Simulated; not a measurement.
# How much light AgCl reflects

AgCl, cubic, space group Fm3̄m (No. 225), with a = 5.545 Å. The program computed the response with PBE, for independent particles, on a mesh of 10 × 10 × 10 k-points with the bands interpolated in between, with Gaussian lines of 0.17 eV full width. The curve follows from the dielectric function.

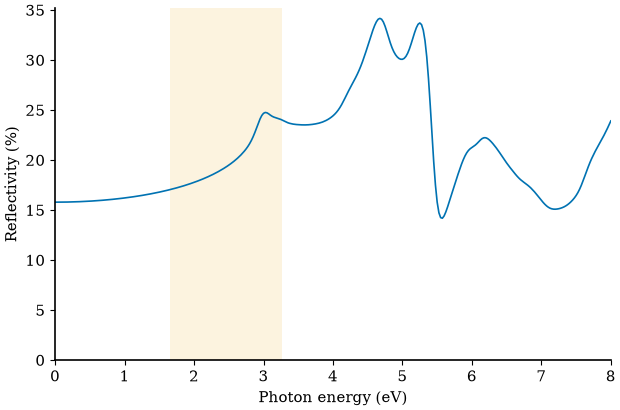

At normal incidence a surface in air reflects 17.8 % of light of 2.0 eV. Visible light is shaded.

The attraction between electron and hole is left out; it would move strength to lower energies. Local fields are left out too. The smallest gap of all, 0.91 eV, is indirect; the weak absorption that sets in there needs phonons and is missing here. PBE as a rule gives too small gaps, so direct absorption probably starts at a higher energy in the real crystal.

The run (SCF, optical response and bands, PBE, AgCl, 2 atoms, k-mesh 7×7×7, cutoff 420 eV, dense mesh 10×10×10) took 6.3 s on 4 threads of Arm Neoverse V2, shared host.
